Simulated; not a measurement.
# GdNiSn (Pnma): melt, quench and glass, part 3 of 4

Aim: pack the atoms of GdNiSn (Pnma) at random at 1.08 times the crystal's volume, melt them at 2760 K, quench, and relax to a glass.

DFT PBE, scalar-relativistic, plane waves, PAW.

### 13 Relaxing the quenched cell, volume free

File input.yaml:

```yaml
crystal:
  lattice:
    - [7.4177751643, 0.0, 0.0]
    - [0.0, 7.4177751643, 0.0]
    - [0.0, 0.0, 7.4177751643]
  atoms:
    - { symbol: Gd, position: [0.2544476327, 0.9154151403, 0.4039243236], spin: 7.66 }
    - { symbol: Gd, position: [0.8580398137, 0.9095143168, 0.7515867075], spin: 7.66 }
    - { symbol: Gd, position: [0.7565244533, 0.8280336339, 0.3606381705], spin: 7.66 }
    - { symbol: Gd, position: [0.7512128217, 0.4223257273, 0.4699038576], spin: 7.66 }
    - { symbol: Gd, position: [0.2659157739, 0.0645299609, 0.9817256372], spin: 7.66 }
    - { symbol: Gd, position: [0.0512532432, 0.4519257908, 0.866694337], spin: 7.66 }
    - { symbol: Ni, position: [0.3580444498, 0.7131327306, 0.0529693457] }
    - { symbol: Ni, position: [0.3946522271, 0.4136243205, 0.946830538] }
    - { symbol: Ni, position: [0.4583270009, 0.4696270211, 0.2733499465] }
    - { symbol: Ni, position: [0.0214384965, 0.7681798937, 0.0733225473] }
    - { symbol: Ni, position: [0.0973702587, 0.6829789141, 0.6302896776] }
    - { symbol: Ni, position: [0.0728614893, 0.2376583642, 0.5043153174] }
    - { symbol: Sn, position: [0.7136734493, 0.5820679256, 0.0396762853] }
    - { symbol: Sn, position: [0.3725517529, 0.3529564662, 0.5989709883] }
    - { symbol: Sn, position: [0.9226494868, 0.1409479863, 0.1900981375] }
    - { symbol: Sn, position: [0.675538892, 0.2258839284, 0.8788508481] }
    - { symbol: Sn, position: [0.1426989685, 0.5169576856, 0.3010569181] }
    - { symbol: Sn, position: [0.4662243082, 0.7238916578, 0.7042492542] }
basis:
  ecutwfc: 420
kpoints:
  mp_grid: { grid: [1, 1, 1] }
hamiltonian:
  xc: pbe
scf:
  occupations: { method: gaussian, width: 0.05 }
  lower_state_search: "off"
output:
  forces: true
  stress: true
  eigenvalues: true
  populations: true
magnetization:
  spin_polarized: true
relax:
  adjacent_minimum: "off"
  f_tol: 0.05
  max_steps: 45
  cell: { stress_tol: 0.3, fix: [shape] }
```

Command:

```sh
$ dft run input.yaml --threads 8 --pin off --max-ram 14336MiB --backend cpu --events-out ev --progress --plain --runs-dir out
```

Standard output, cut to the lines that bear on the results:

```text
Warning: RAYON_NUM_THREADS=8 ignored (pool sized by the plan → 8); use --threads N
Gd: projections on atomic orbitals take those of the free atom [Kr 4d10] 4f7 5s2 5p6 5d1 6s2, of charge +0.00 (hamiltonian.pseudopotentials.projection_atoms); the dataset's partial waves leave at most 2.5e-4 of an orbital's norm unspanned inside its sphere
[...]
Pseudopotentials: kind: paw
Pseudopotential: Gd, paw, valence charge 18, recommended cutoff 420 eV (normal), Gd.paw
[...]
spin=Collinear: Kerker preconditioning applied to the charge; magnetization (m = ρ↑ − ρ↓) channel mixes plain (no charge-response kernel on spin).
[...]
spin-set hold released at iteration 14 (site moments contracting): the magnetisation degrees of freedom join the quasi-Newton model from the next iteration; the mixer history was flushed
[...]
SCF iter  29: F=—  HF=-127181.741243 eV  |F-HF|=—  |Δ(HF+E_count)|=   8.96e-5  Δρ=5.01e-4 (↑1.68e-4 ↓5.01e-4)  dr2=1.40e-3  dr2_m=2.27e-4  M=43.262 μB ∫|m|=44.003 μB  β_m=0.37  ethr=4.38e-7  ⟨swp⟩=2.0  Hψ=612  notcnv=0  defer=57
```

### 14 The output, continued: the quenched cell relaxed, volume free

The log, continued, cut to the lines that bear on the results:

```text
SCF iter  30: F=—  HF=-127181.741194 eV  |F-HF|=—  |Δ(HF+E_count)|=   4.93e-5  Δρ=3.33e-4 (↑1.36e-4 ↓3.33e-4)  dr2=7.83e-4  dr2_m=8.40e-5  M=43.267 μB ∫|m|=44.009 μB  β_m=0.33  ethr=4.38e-7  ⟨swp⟩=2.0  Hψ=374  notcnv=0  defer=57
[...]
relax step  21: F+E_penalty+E_count = -127187.57436658 eV  Δ(F+E_penalty+E_count) = -3.811e-3 eV  max|allowed force component| = 6.038e-2 eV/Å  Δτ_max = 0.0360 Å  P = +0.053 GPa  Ω = 403.936 Å³  energy of the carried Pulay correction = +1.191e-3 eV  fix = [alpha, beta, gamma, b/a, c/a]  [...]
```

### 15 The log goes on: the quenched cell relaxed, volume free

The log, continued:

```text
relax step  22: F+E_penalty+E_count = -127187.57478817 eV  Δ(F+E_penalty+E_count) = -4.216e-4 eV  max|allowed force component| = 5.358e-2 eV/Å  Δτ_max = 0.0318 Å  P = +0.042 GPa  Ω = 403.765 Å³  energy of the carried Pulay correction = +1.240e-3 eV  fix = [alpha, beta, gamma, b/a, c/a]  reactions: b/a -3.602, c/a +1.256 GPa; alpha +0.554, beta -0.226, gamma +0.044 GPa/rad  (15 SCF iters, dr2 threshold 2.28e-7 eV, accepted)
relax step  23: F+E_penalty+E_count = -127187.57634492 eV  Δ(F+E_penalty+E_count) = -1.557e-3 eV  max|allowed force component| = 2.018e-2 eV/Å  Δτ_max = 0.0187 Å  P = -0.007 GPa  Ω = 404.113 Å³  energy of the carried Pulay correction = +1.141e-3 eV  fix = [alpha, beta, gamma, b/a, c/a]  reactions: b/a -3.563, c/a +1.236 GPa; alpha +0.519, beta -0.258, gamma +0.060 GPa/rad  (16 SCF iters, dr2 threshold 1.79e-7 eV, accepted)
relax step  24: F+E_penalty+E_count = -127187.57441671 eV  Δ(F+E_penalty+E_count) = +1.928e-3 eV  max|allowed force component| = 2.015e-2 eV/Å  Δτ_max = 0.0000 Å  P = -0.006 GPa  Ω = 404.113 Å³  fix = [alpha, beta, gamma, b/a, c/a]  reactions: b/a -3.564, c/a +1.236 GPa; alpha +0.519, beta -0.258, gamma +0.060 GPa/rad  stress off target by 6.31e-3 GPa on what of the cell is left free  SCF on the basis re-selected at this cell (its energy is not comparable with the rows above)  (8 SCF iters)
basis re-selected at this cell: Δ(F+E_penalty+E_count) = +1.928e-3 eV, ΔP = +0.001 GPa vs the last step (what re-selecting the basis moved, of the pressure what is left beyond the Pulay correction that the steps carried, after the strain that the cell walked since its last selection, with what the two solves' SCF thresholds leave and, on support functions, any second-order correction that the steps lacked; it is no measure of the basis error at this ecutwfc). This SCF's stress stands 6.31e-3 GPa from its target on what of the cell is left free (relax.cell.stress_tol is 3.00e-1 GPa) and its largest allowed force component is 2.02e-2 eV/Å (relax.f_tol is 5.00e-2 eV/Å): within both
SCF converged after 8 iterations
Magnetization: 42.0000 μB (171.0000 up, 129.0000 down)
Absolute magnetization: 42.9434 μB (∫|ρ↑−ρ↓|, with the PAW one-centre terms)
Spin contamination: 0.1695 ħ² per cell (⟨S²⟩ above its minimum at these occupations)
Per-site moments (μB) at R_I (Å): [(6.89405518362139, 1.124950462825562), (6.919571888803583, 1.1583839220536951), (6.897156421868547, 1.0899925618396553), (6.883096245679716, 1.1309254705973013), (6.89634155131851, 1.1094756039293951), (6.857721174495824, 1.0555251946082083), (-0.05655320377212063, 0.98697109508177), (-2.0528094502357593e-5, 0.98697109508177), (-0.020866812549619834, 0.9938798111770807), (-0.07305215617098539, 1.0766173272369115), (-0.06991058479711318, 1.0899925618396553), (-0.03844061966122048, 1.1344253279475278), (-0.00907266611346296, 1.0603967104418113), (-0.017533377507164716, 1.2874162985501967), (-0.014127551385119043, 1.05090897207637), (-0.0008686977646857253, 1.0273179302401816), (-0.008724868421483387, 1.01723726564692), (-0.015240028356840463, 1.081273515388479)]
Free energy (F): -127187.574417 eV
Harris-Foulkes:  -127187.574417 eV  (|F-HF|=1.31e-9)
Internal energy: -127187.574417 eV  (E = F + TS)
E sigma→0 (E₀):  -127187.574417 eV
Entropy (-TS):   -0.000000 eV (-0.000 meV/atom)
Fermi energy:    13.188993 eV
--- Per-component energies (eV) ---
  E_band       = -2540.785424
  E_kinetic    = 5244.775784
  E_local      = -47129.569849  (includes V_loc(G=0)·N_el)
  E_nonlocal   = 5383.699516
  E_hartree    = 21337.333016
  E_xc         = -4203.881488
  E_vxc        = -2750.730767  (∫ρ·V_xc dr)
  E_paw        = -73324.784144  (= ΣΔE_a)
  E_vpaw       = -5963.624319  (= ΣTr[D̂ρ^β])
  E_aug_tail   = 0.003198  (compensation charges beyond the density's cutoff)
  E_ewald      = -34495.150449
  E_smearing   = -0.000000  (= −TS)
  E_closure    = 0.000000  (closes the sum)
  Σ components = -127187.574417   (vs F -127187.574417, Δ=0.00e0)
--- Forces (eV/Å), atoms counted from 1 ---
  atom   1  Gd    -0.00006533     0.00869525    -0.01596314
  atom   2  Gd    -0.00051147     0.01184527     0.00623925
  atom   3  Gd     0.01092751     0.02015262    -0.02012389
  atom   4  Gd    -0.00464006    -0.01067211    -0.01742005
  atom   5  Gd     0.00099663     0.00878085     0.01878314
  atom   6  Gd     0.01582507    -0.01587935     0.00289952
  atom   7  Ni    -0.00482483    -0.00450088    -0.00297307
  atom   8  Ni    -0.00513002     0.01612235    -0.00663302
  atom   9  Ni     0.00197662    -0.01050929     0.00864813
  atom  10  Ni    -0.00240452     0.00108026    -0.00066063
  atom  11  Ni    -0.00063980    -0.00365804     0.00113287
  atom  12  Ni    -0.00703025     0.00221636    -0.00297071
  atom  13  Sn    -0.00934911     0.00007473     0.00893649
  atom  14  Sn    -0.00006042     0.00207997     0.00167926
  atom  15  Sn    -0.00293468     0.00051029    -0.00334846
  atom  16  Sn     0.00951325    -0.00807123     0.00656279
  atom  17  Sn     0.00551958    -0.00753807     0.00750809
  atom  18  Sn    -0.00716835    -0.01073088     0.00770960
  max |Σ_I F_I| component: 6.17e-6 eV/Å
--- Stress (GPa, compression-positive) ---
        2.322490      -0.060067       0.257635
       -0.060067      -3.570756      -0.519186
        0.257635      -0.519186       1.229334
  P = ⅓ Tr σ = -0.0063 GPa (-0.063 kbar)
--- Band table (eV) ---
  k-point 0 ↑: bands = ["-89.6833", "-89.5782", "-89.5457", "-89.4528", "-89.3810", "-89.3728", "-50.1944", "-50.1313", "-50.0780", "-50.0481", "-50.0226", "-50.0052", "-49.9875", "-49.9687", "-49.8981", "-49.8911", "-49.8867", "-49.8643", "-49.8113", "-49.8000", "-49.7767", "-49.7529", "-49.6648", "-49.6388", "-31.9840", "-31.8642", "-31.8246", "-31.7920", "-31.6773", "-31.6069", "-9.6842", "-9.6049", "-9.4553", "-9.4323", "-9.4128", "-9.4038", "-9.3877", "-9.3607", "-9.2647", "-9.2184", "-9.2099", "-9.1673", "-9.1313", "-9.1076", "-9.0826", "-9.0443", "-9.0028", "-8.9181", "-8.0977", "-8.0870", "-8.0787", "-8.0360", "-8.0296", "-8.0202", "-8.0075", "-7.9607", "-7.9416", "-7.9269", "-7.9188", "-7.8975", "-7.8946", "-7.8622", "-7.8412", "-7.8274", "-7.8180", "-7.8042", "-7.7715", "-7.7571", "-7.7500", "-7.7433", "-7.7325", "-7.7100", "-7.6974", "-7.6879", "-7.6709", "-7.6646", "-7.6128", "-7.5976", "3.6733", "5.2661", "5.6698", "6.0467", "6.5038", "7.0615", "8.5193", "8.5280", "8.5576", "8.5598", "8.5780", "8.5873", "8.6010", "8.6143", "8.6269", "8.6298", "8.6459", "8.6471", "8.6652", "8.6746", "8.6783", "8.6946", "8.7070", "8.7122", "8.7224", "8.7282", "8.7313", "8.7353", "8.7451", "8.7558", "8.7613", "8.7702", "8.7836", "8.8021", "8.8065", "8.8085", "8.8111", "8.8392", "8.8454", "8.8494", "8.8670", "8.8804", "8.8861", "8.8874", "8.8925", "8.9019", "8.9275", "8.9391", "8.9616", "8.9932", "9.1482", "9.5965", "9.8202", "10.1566", "10.2517", "10.4148", "10.5232", "10.6667", "10.6914", "10.8532", "10.8977", "10.9654", "11.0019", "11.0524", "11.0987", "11.2356", "11.2915", "11.3502", "11.4405", "11.4699", "11.5488", "11.6257", "11.6996", "11.7327", "11.7679", "11.8208", "11.8553", "11.9015", "11.9321", "11.9824", "11.9975", "12.0444", "12.2282", "12.2647", "12.3402", "12.3504", "12.3638", "12.4218", "12.5046", "12.5460", "12.7278", "12.8511", "12.9366", "13.3678", "13.5134", "13.6620", "13.9530", "14.2025", "14.3645", "14.5425", "14.6553", "14.7103", "14.9761", "15.1181", "15.1650", "15.3483", "15.4162", "15.5685", "15.8959", "15.9561", "16.0889", "16.1683", "16.2532", "16.5321", "16.6069", "16.7085", "17.0052", "17.1086", "17.3764", "17.4764", "17.6517", "17.7468", "17.9777", "18.1245", "18.1867", "18.3286", "18.5075", "18.6563", "18.7426", "18.7654"]
[... 1 line left out ...]
--- Relaxed structure (23 steps of the walk, 22 accepted, 1 SCFs on fresh bases) ---
  F+E_penalty+E_count = -127187.57441671 eV   max|allowed force component| = 2.015e-2 eV/Å   (the final SCF, on the basis selected at the relaxed cell)
  cell:  # Å, volume = 404.1129 Å³
    - [7.393230075000278, 1.323165715871237e-111, -4.751484206363198e-112]
    - [1.323165715871237e-111, 7.393230075000278, -4.565181235856476e-112]
    - [-4.751484206363198e-112, -4.565181235856476e-112, 7.393230075000278]
  atoms:
    - { symbol: Gd, position: [0.28292473267895774, 0.9267103132488893, 0.32169376595138044] }
    - { symbol: Gd, position: [0.7860452181013409, 0.953548536360252, 0.7988302251217003] }
    - { symbol: Gd, position: [0.7723137813058626, 0.9153259859448037, 0.3416312625536604] }
    - { symbol: Gd, position: [0.7922996837298636, 0.431858807621643, 0.4424164579110905] }
    - { symbol: Gd, position: [0.21488490434993332, -0.04422217294555102, 0.8379427178047999] }
    - { symbol: Gd, position: [0.08195728409728262, 0.48130138511145126, 0.7995806359886396] }
    - { symbol: Ni, position: [0.40105111164592966, 0.6830444146212591, -0.009390415411370867] }
    - { symbol: Ni, position: [0.2597651720528301, 0.4084623015591623, 1.0874502316221333] }
    - { symbol: Ni, position: [0.49870242060782205, 0.599542110768268, 0.29010609284819594] }
    - { symbol: Ni, position: [0.05817577930760245, 0.7075130918485223, 0.12802718031802454] }
    - { symbol: Ni, position: [0.025692160110418753, 0.7847683041447935, 0.5572587397756561] }
    - { symbol: Ni, position: [0.044003191878796165, 0.15575818461673288, 0.5372798473666365] }
    - { symbol: Sn, position: [0.7361604997376417, 0.5997866806402673, 0.03145323292328236] }
    - { symbol: Sn, position: [0.47699620783110985, 0.22008724595161064, 0.6266506861443848] }
    - { symbol: Sn, position: [0.9883055361945546, 0.19884657832851504, 0.12084947922179398] }
    - { symbol: Sn, position: [0.5432116886808604, 0.22710863470536866, 1.0718893203709126] }
    - { symbol: Sn, position: [0.18356112115200549, 0.5046443213968554, 0.39761014879726575] }
    - { symbol: Sn, position: [0.4873740250371875, 0.6655667401771554, 0.6471732280918142] }
--- Löwdin populations: 18 sites ---
  site symbol       q [e]    m [muB]
     0     Gd     17.7884     7.0628
     1     Gd     17.6728     7.0923
     2     Gd     17.7266     7.1047
     3     Gd     17.8243     7.0423
     4     Gd     17.8674     7.0807
     5     Gd     17.8811     7.0498
     6     Ni     17.7247    -0.0538
     7     Ni     17.6362    -0.0008
     8     Ni     17.6672    -0.0203
     9     Ni     17.6533    -0.0785
    10     Ni     17.7176    -0.0693
    11     Ni     17.7536    -0.0418
    12     Sn     14.3692    -0.0236
    13     Sn     14.2723    -0.0302
    14     Sn     14.3767    -0.0412
    15     Sn     14.2366     0.0023
    16     Sn     14.2876    -0.0238
    17     Sn     14.2715    -0.0467
  spilling = 0.004243 (of n_electrons = 300.000000)
```

It took 3.6 min on 8 threads of Arm Neoverse N1, shared host; peak memory 0.95 GiB.

Relaxation path:

```tsv
step	energy from step 1 (eV/cell)	largest force component (eV/Å)	pressure (GPa)	volume (Å³)
1	0.0000	1.3602	3.19	408.15
2	-1.3095	0.9484	0.29	421.84
3	-2.0873	0.7650	0.39	418.88
4	-2.6738	0.4617	0.17	417.86
5	-3.1773	0.4674	0.09	414.65
6	-3.6490	0.4566	0.16	410.74
7	-4.0667	0.6523	0.29	409.35
8	-4.3987	0.6229	-0.09	409.32
9	-4.6946	0.5012	0.02	407.82
10	-4.9629	0.4251	0.04	405.24
11	-5.2220	0.2447	0.34	402.59
12	-5.3413	0.2819	0.41	401.36
13	-5.5059	0.2432	0.29	401.01
14	-5.6238	0.3149	-0.09	401.91
15	-5.6866	0.2502	-0.11	403.45
16	-5.7591	0.1829	0.02	403.93
17	-5.7869	0.2488	0.10	404.13
18x	-5.7722	0.1916	-0.13	405.08
19	-5.8259	0.0783	-0.05	404.01
20	-5.8294	0.0721	0.07	403.82
21	-5.8332	0.0604	0.05	403.94
22	-5.8337	0.0536	0.04	403.77
23	-5.8352	0.0202	-0.01	404.11
24	-5.8333	0.0202	-0.01	404.11
```

Step 1 is the start. Step 24 repeats the geometry before on a plane-wave basis chosen anew for that cell, so the energy can jump there without any move; the table keeps such jumps. 1 step was tried and not accepted (18; marked x where the table lists them).

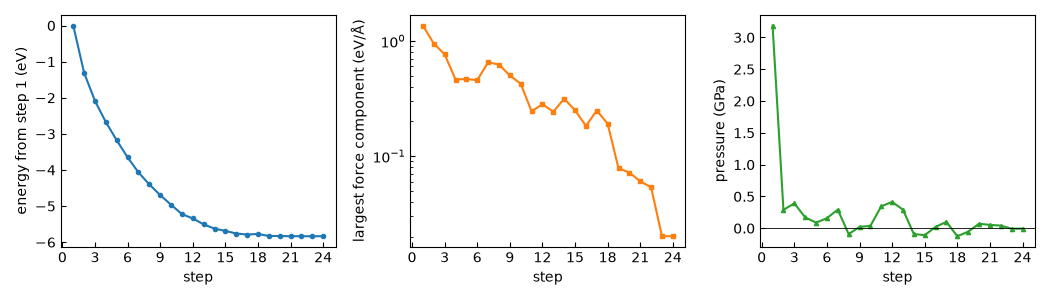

Energy, largest force and pressure along the relaxation.

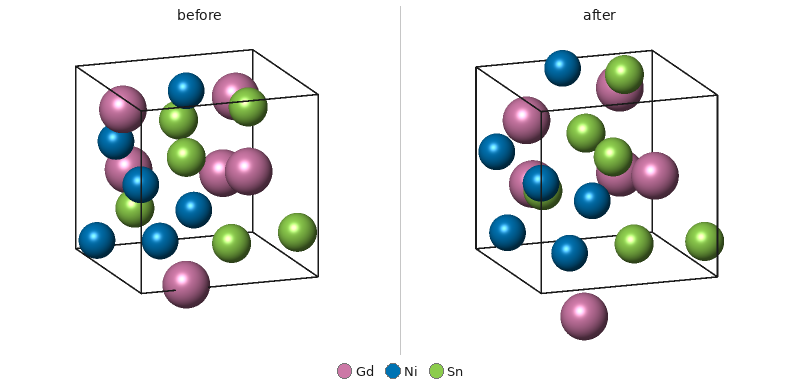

Before and after, at one scale. Each atom of the cell is drawn once.

| input's cell | before | after | change |
| --- | --- | --- | --- |
| a (Å) | 7.418 | 7.393 | -0.3 % |
| b (Å) | 7.418 | 7.393 | -0.3 % |
| c (Å) | 7.418 | 7.393 | -0.3 % |
| volume (Å³/atom) | 22.68 | 22.45 | -1.0 % |

Largest move: Sn16, 1.73 Å, apart from the change of the cell.

(Continued in part 4 of 4.)
